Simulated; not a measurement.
**Hf2N: single-point calculation**

System: Hf2N (P4₂/mnm, 6 atoms in the cell).
Method: DFT PBEsol, scalar-relativistic, plane waves, PAW, PAW set soft_1, no spin polarisation.

The structure derives from a Materials Project entry. Figures and captions count atoms from 1; the log counts them from 0 in places.

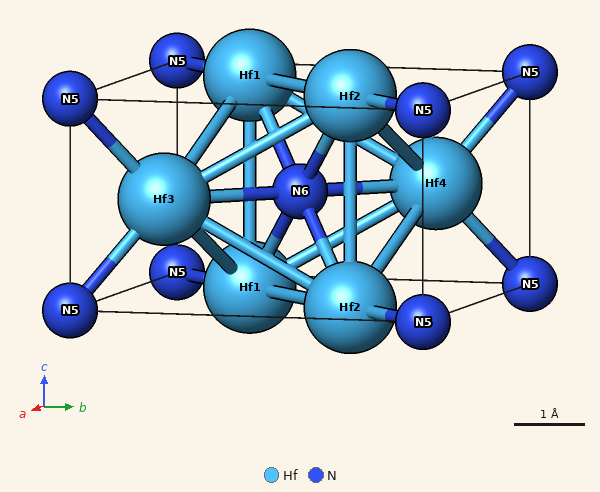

The structure as given in the input (ball-and-stick view of the cell of the calculation, seen slightly off an axis; atoms are numbered from 1 in the order of the input).

The input
```yaml
crystal:
  lattice:
    - [5.3177651105, 0.0, 0.0]
    - [0.0, 5.3177651105, 0.0]
    - [0.0, 0.0, 3.0720729043]
  atoms:
    - { symbol: Hf, position: [0.2954631013, 0.2954631013, 0.0] }
    - { symbol: Hf, position: [0.7045368987, 0.7045368987, 0.0] }
    - { symbol: Hf, position: [0.7954631013, 0.2045368987, 0.5] }
    - { symbol: Hf, position: [0.2045368987, 0.7954631013, 0.5] }
    - { symbol: "N", position: [0.0, 0.0, 0.0] }
    - { symbol: "N", position: [0.5, 0.5, 0.5] }
basis:
  ecutwfc: 520.0
kpoints:
  mp_grid: { grid: [8, 8, 14] }
hamiltonian:
  xc: pbesol
  pseudopotentials: { kind: paw, paw: { folder: soft_1 } }
scf:
  occupations: { method: gaussian, width: 0.15 }
output:
  forces: true
  stress: true
  eigenvalues: true
  write_density: true
  write_potential: true
  elf: true
  volumetric_format: npy
```

Hardware: 4 threads of Arm Neoverse V2, 24 GiB of memory available, shared host.

Launch command:
```bash
dft run input.yaml --threads 4 --pin off --max-ram 8192MiB --backend cpu --events-out ev --progress --plain --runs-dir out
```

Output
```
Warning: [file] the record states the generating functional pbe (its physics header spells it `PBE`), which answers neither for hamiltonian.xc's functional nor for the pbesol family's — results may be inconsistent (PPs are generated against a specific XC)
Warning: [file] the record states the generating functional pbe (its physics header spells it `PBE`), which answers neither for hamiltonian.xc's functional nor for the pbesol family's — results may be inconsistent (PPs are generated against a specific XC)
Engine: dft, aarch64-unknown-linux-gnu
Pseudopotentials: kind: paw
Pseudopotential: Hf, paw, valence charge 26, recommended cutoff 420 eV (normal), [file]
Pseudopotential: N, paw, valence charge 5, recommended cutoff 420 eV (normal), [file]
Functional definition: PBEsol
  exchange = pbesol_x
  correlation = pbesol_c
Crystal: 6 atoms, lattice volume = 86.874 Å³
Basis set: ecut = 520 eV, 2319 PW (Γ), exchange–correlation on 80×80×48 points (8 copies of the dense FFT grid, shifted against one another)
Bands: 69, of which v1, the nominal top of the filled ones, is band 57 counted from 1 (56 counted from 0)
Symmetry: 16 space group operations
Space group: P42/mnm (ITA 136), of the structure as read, at distance tolerance 4.4e-5 Å
k-points: 120 of 896
Non-local potential: Hf, projectors of the file, l = 0: 3, l = 1: 2, l = 2: 2, l = 3: 3
Non-local potential: N, projectors of the file, l = 0: 2, l = 1: 2, l = 2: 1
PAW form: soft (Blöchl's): semilocal exchange-correlation on the pseudo side does not see the compensation charge
PAW frozen core: Hf, regenerated for the run's functional, and the local potential with it (the file was generated under x = pbe(κ = 0.804, μ = 0.2195149727645171), c = pbe(β = 0.06672455060314922))
PAW frozen core: N, regenerated for the run's functional, and the local potential with it (the file was generated under x = pbe(κ = 0.804, μ = 0.2195149727645171), c = pbe(β = 0.06672455060314922))
PAW one-centre angular grid: Hf, 590 points (default); XC on 64 Gauss nodes
PAW one-centre angular grid: N, 110 points (default); XC on 64 Gauss nodes
Initial density: superposition of atomic densities (chi_scale 0.1, normalization cell, long waves kept (reshape's long-wave potential 0.00 eV rms))
Initial wavefunctions: pseudopotential atomic-orbital guess
Functional: x = pbesol(κ = 0.804, μ = 0.12345679012345678), c = pbesol(β = 0.046)
SCF iter   1: F=—  HF=-63160.024669 eV  |F-HF|=—  |Δ(HF+E_count)|=         —  Δρ=3.98e-2  dr2=7.39e-1  ethr=3.10e-3  ⟨swp⟩=5.5  Hψ=25514  notcnv=0  defer=86
preconditioner: auto → Kerker (q_TF=auto, 2.855 Å⁻¹)  [metal: Δε(μ)=0.026 eV  Ē_g=17.605 eV  σ=0.150 eV  W_gap=0.10  n_scr=38 (ndim 8)  ℏωp=41.0 eV  f_vac=0.000  D(μ)=1.93/eV (n_scr^D=8)]
SCF iter   2: F=—  HF=-63159.976702 eV  |F-HF|=—  |Δ(HF+E_count)|=   4.80e-2  Δρ=2.17e-2  dr2=2.76e-1  ethr=6.48e-4  ⟨swp⟩=1.9  Hψ=10279  notcnv=0  defer=336
SCF iter   3: F=—  HF=-63159.995156 eV  |F-HF|=—  |Δ(HF+E_count)|=   1.85e-2  Δρ=7.19e-3  dr2=6.03e-2  ethr=2.42e-4  ⟨swp⟩=2.0  Hψ=13245  notcnv=0  defer=336
SCF iter   4: F=—  HF=-63159.940538 eV  |F-HF|=—  |Δ(HF+E_count)|=   5.46e-2  Δρ=3.72e-3  dr2=1.61e-2  ethr=5.29e-5  ⟨swp⟩=2.0  Hψ=14556  notcnv=0  defer=336
SCF iter   5: F=—  HF=-63159.936806 eV  |F-HF|=—  |Δ(HF+E_count)|=   3.73e-3  Δρ=1.62e-3  dr2=2.38e-3  ethr=1.41e-5  ⟨swp⟩=2.0  Hψ=8668  notcnv=0  defer=336
SCF iter   6: F=—  HF=-63159.935846 eV  |F-HF|=—  |Δ(HF+E_count)|=   9.60e-4  Δρ=4.14e-4  dr2=2.39e-4  ethr=2.09e-6  ⟨swp⟩=2.0  Hψ=12986  notcnv=0  defer=381
SCF iter   7: F=—  HF=-63159.935747 eV  |F-HF|=—  |Δ(HF+E_count)|=   9.92e-5  Δρ=1.35e-4  dr2=1.73e-5  ethr=2.10e-7  ⟨swp⟩=2.0  Hψ=14688  notcnv=0  defer=406
SCF iter   8: F=—  HF=-63159.935784 eV  |F-HF|=—  |Δ(HF+E_count)|=   3.71e-5  Δρ=3.60e-5  dr2=1.15e-6  ethr=1.51e-8  ⟨swp⟩=2.1  Hψ=14524  notcnv=0  defer=529
SCF iter   9: F=—  HF=-63159.935784 eV  |F-HF|=—  |Δ(HF+E_count)|=   1.47e-7  Δρ=7.67e-6  dr2=3.36e-8  ethr=8.77e-11  ⟨swp⟩=13.4  Hψ=67764  notcnv=0
SCF iter  10: F=-63159.935784 eV  HF=-63159.935784 eV  |F-HF|=9.36e-9  |Δ(HF+E_count)|=   6.02e-8  Δρ=3.76e-6  dr2=5.46e-9  ethr=2.95e-11  ⟨swp⟩=9.0  Hψ=57480  notcnv=0
SCF 1 converged in 10 iterations: F = -63159.935784 eV  dr2 = 5.46e-9
  greatest PAW one-centre occupation: 0.998 electrons in one spin orbital (limit 2), on the Hf atom at site 3 (counted from 0), in its partial waves of l = 0
```

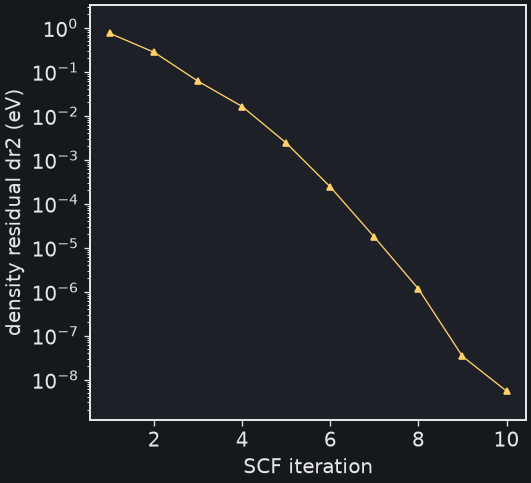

Convergence of the self-consistent field: density residual dr2 against the SCF iteration. The residual falls at every step.

```
SCF converged after 10 iterations
Free energy (F): -63159.935784 eV
Harris-Foulkes:  -63159.935784 eV  (|F-HF|=9.36e-9)
Internal energy: -63159.911503 eV  (E = F + TS)
E sigma→0 (E₀):  -63159.923644 eV
Entropy (-TS):   -0.024281 eV (-4.047 meV/atom)
Fermi energy:    20.300005 eV
--- Per-component energies (eV) ---
  E_band       = 322.490332
  E_kinetic    = 1908.456077
  E_local      = -24365.015119  (includes V_loc(G=0)·N_el)
  E_nonlocal   = 338.746670
  E_hartree    = 11959.062820
  E_xc         = -1182.440523
  E_vxc        = -1177.023344  (∫ρ·V_xc dr)
  E_paw        = -30557.628529  (= ΣΔE_a)
  E_vpaw       = -300.796622  (= ΣTr[D̂ρ^β])
  E_aug_tail   = 0.000257  (compensation charges beyond the density's cutoff)
  E_ewald      = -21266.153577
  E_core_change = 5.060422  (= ΣΔE_core)
  E_smearing   = -0.024281  (= −TS)
  E_closure    = 0.000000  (closes the sum)
  Σ components = -63159.935784   (vs F -63159.935784, Δ=0.00e0)
--- Forces (eV/Å), atoms counted from 1 ---
  atom   1  Hf    -0.06605406    -0.06605406     0.00000000
  atom   2  Hf     0.06605406     0.06605406     0.00000000
  atom   3  Hf    -0.06605406     0.06605406     0.00000000
  atom   4  Hf     0.06605406    -0.06605406     0.00000000
  atom   5  N      0.00000000     0.00000000     0.00000000
  atom   6  N      0.00000000    -0.00000000     0.00000000
  max |Σ_I F_I| component: 1.39e-17 eV/Å
--- Stress (GPa, compression-positive) ---
        3.759053       0.000000       0.000000
        0.000000       3.759053       0.000000
        0.000000       0.000000      22.432574
  P = ⅓ Tr σ = 9.9836 GPa (99.836 kbar)
--- Band table (eV; the first three rows and the last of 120) ---
  k-point 0: bands = ["-41.2000", "-41.1246", "-41.1246", "-41.0873", "-10.8309", "-10.2553", "-10.1969", "-10.1969", "-9.7897", "-9.7208", "-9.5476", "-9.5476", "-9.5029", "-9.5029", "-9.4500", "-9.4232", "3.8794", "5.8970", "8.8723", "8.8723", "8.8777", "8.8985", "8.9212", "8.9226", "8.9226", "8.9295", "8.9367", "8.9367", "8.9368", "8.9413", "8.9413", "8.9426", "8.9508", "8.9600", "8.9657", "8.9657", "8.9696", "8.9696", "8.9714", "8.9728", "8.9743", "9.0052", "9.0139", "9.0236", "9.0236", "9.0535", "13.2399", "13.2399", "14.9523", "15.3892", "15.6673", "15.6673", "16.9760", "17.9962", "20.1812", "20.7951", "21.3787", "21.3787", "21.6267", "21.9523", "22.5685", "22.5685", "23.2933", "23.3658", "23.3658", "23.7191", "26.8256", "26.8256", "27.2367"]
  k-point 1: bands = ["-41.1969", "-41.1230", "-41.1230", "-41.0871", "-10.8141", "-10.2426", "-10.1849", "-10.1849", "-9.8183", "-9.7285", "-9.5841", "-9.5841", "-9.5049", "-9.5049", "-9.4658", "-9.4570", "3.9302", "5.8908", "8.8757", "8.8757", "8.8798", "8.9012", "8.9191", "8.9213", "8.9213", "8.9310", "8.9310", "8.9327", "8.9336", "8.9440", "8.9481", "8.9481", "8.9484", "8.9621", "8.9621", "8.9634", "8.9700", "8.9730", "8.9730", "8.9753", "8.9762", "9.0043", "9.0105", "9.0204", "9.0204", "9.0517", "13.3479", "13.3479", "14.6976", "15.6486", "15.6757", "15.6757", "16.8384", "18.1307", "20.1022", "20.7783", "20.9588", "20.9588", "21.7937", "21.8625", "22.8331", "22.8331", "23.4151", "23.4158", "23.4158", "23.9355", "26.8284", "26.8284", "27.1877"]
  k-point 2: bands = ["-41.1882", "-41.1184", "-41.1184", "-41.0866", "-10.7656", "-10.2053", "-10.1501", "-10.1501", "-9.8963", "-9.7538", "-9.6792", "-9.6792", "-9.5827", "-9.5180", "-9.5180", "-9.4783", "4.0721", "5.8661", "8.8853", "8.8853", "8.8857", "8.9088", "8.9140", "8.9140", "8.9161", "8.9280", "8.9306", "8.9306", "8.9388", "8.9409", "8.9500", "8.9527", "8.9527", "8.9597", "8.9597", "8.9659", "8.9663", "8.9775", "8.9775", "8.9780", "8.9859", "9.0019", "9.0044", "9.0120", "9.0120", "9.0460", "13.6462", "13.6462", "14.3213", "15.6928", "15.6928", "16.0754", "16.4897", "18.4875", "19.8887", "20.2587", "20.2587", "20.6292", "21.7644", "22.2768", "23.1193", "23.1193", "23.5209", "23.5209", "23.6974", "24.5447", "26.8978", "26.8978", "26.9099"]
  k-point 119: bands = ["-41.1091", "-41.1091", "-41.0932", "-41.0932", "-10.6460", "-10.6460", "-10.3984", "-10.3984", "-9.7859", "-9.7859", "-9.7835", "-9.7835", "-9.7322", "-9.7322", "-9.6113", "-9.6113", "5.1007", "5.1007", "8.9064", "8.9064", "8.9243", "8.9243", "8.9245", "8.9245", "8.9297", "8.9297", "8.9321", "8.9321", "8.9346", "8.9346", "8.9476", "8.9476", "8.9696", "8.9696", "8.9700", "8.9700", "8.9726", "8.9726", "8.9794", "8.9794", "8.9830", "8.9830", "8.9946", "8.9946", "9.0233", "9.0233", "14.4464", "14.4464", "14.7239", "14.7239", "15.0636", "15.0636", "18.6415", "18.6415", "19.2128", "19.2128", "20.0153", "20.0153", "21.6159", "21.6159", "23.2742", "23.2742", "25.9163", "25.9163", "26.7356", "26.7356", "26.9027", "26.9027", "27.2744"]
```

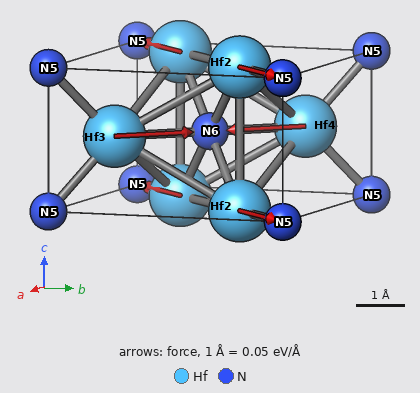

Forces on the atoms as red arrows (ball-and-stick view of the cell of the calculation, seen slightly off an axis; atoms are numbered from 1 in the order of the input). The largest act on all 4 Hf atoms (0.09 eV/Å). The geometry is not a stationary point of this energy.

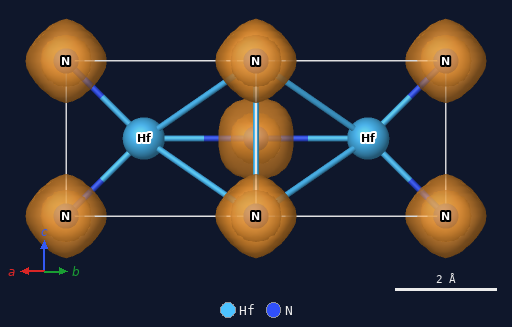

Isosurface of the electron localisation function at 0.75 (orange), seen along [110]. Core shells and regions of very low density are left out. Sticks mark near contacts. The outline is the cell set on symmetry axes. Profiles from the grid: Hf–N (2.17 Å): the ELF peaks at about 0.80 in the valence shell of N, 0.6 Å from its nucleus, and drops to about 0.20 between the two atoms (a polar contact without a shared pair, in a metal). Hf–Hf (3.07 Å): the ELF is about 0.20 at the midpoint; no shared electron pair. Core electrons are frozen (PAW), so the fields are smoothed inside the atomic spheres.

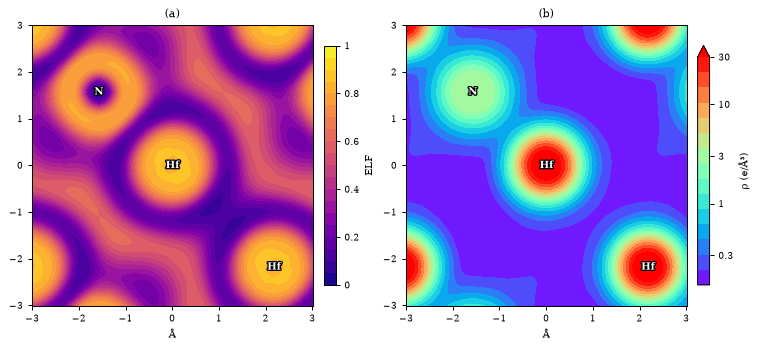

(a) ELF; (b) valence electron density on the (001) plane of the conventional cell. Atoms in the plane: Hf and N. Hf–Hf (3.08 Å): ρ at the midpoint is about 0.21 e/Å³; the ELF is about 0.10 at the midpoint (no shared electron pair). Hf–N (2.22 Å): ρ is about 0.54 e/Å³ halfway; the ELF peaks at about 0.80 in the valence shell of N, 0.7 Å from its nucleus, and drops to about 0.15 between the two atoms; a polar contact without a shared pair, in a metal. Away from the nuclei the density in this plane falls to 0.15 e/Å³ at its lowest. The strong features right at Hf lie inside the PAW spheres (semicore, d or f shells) and say nothing about bonding.

Results in brief

- outcome: converged
- space group (tolerance 0.01 Å): P4₂/mnm (136)
- electrons treated: 114
- free energy: −63159.9358 eV
- Fermi energy: 20.300 eV
- gap on the k-point mesh: none (metallic)
- pressure: 9.98 GPa
- largest force (length of the vector): 0.093 eV/Å
- wall time: 21 s (CPU time 82 s)
- peak memory: 0.94 GiB

Remarks

The program warns: the PAW datasets were made with another functional. Spin–orbit coupling is left out, which matters for Hf.
